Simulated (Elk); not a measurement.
# How NaH absorbs light

NaH in the cubic space group Fm3̄m; a = 4.880 Å. Elk computed the response with PBE, for independent particles, on a mesh of 14 × 14 × 14 k-points, with Lorentzian lines of 0.30 eV full width, widened afterwards by a Gaussian of 0.48 eV to dampen the ripples of the k-mesh. The curve follows from the dielectric function.

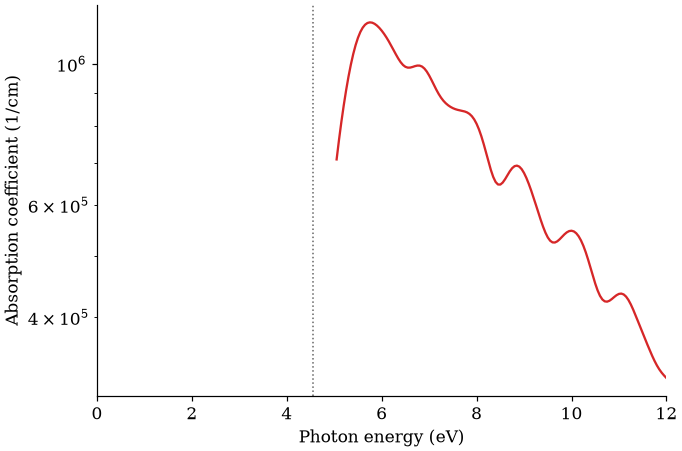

The dotted line marks the smallest vertical gap on the mesh, 4.55 eV. The absorption curve is drawn from 5.0 eV on, since nearer the gap the width of the lines shapes it. At 6.0 eV the coefficient is 1.1 × 10⁶ per cm, so the intensity falls to 1/e within 8.87 nm.

Small bumps, above all near the onset, can be left over from the k-mesh. The attraction between electron and hole is left out; with a gap this wide it binds excitons that shape the first part of a measured spectrum. Local fields are left out too. The smallest gap of all, 3.71 eV on the mesh, is indirect; the weak absorption that sets in there needs phonons and is missing here. PBE as a rule gives too small gaps, so direct absorption probably starts at a higher energy in the real crystal.

Wall times in the study that this comes from, which may hold more runs than are used here (Elk, PBE, LAPW, NaH, 2 atoms, k-mesh 14×14×14), all on 4 threads of Arm Neoverse V2, shared host:

| run | wall time |
| --- | --- |
| SCF | 6.8 s |
| independent-particle spectrum | 1.8 s |

Each time is that of one step. Some steps read the files of earlier runs, which need not all be listed here.
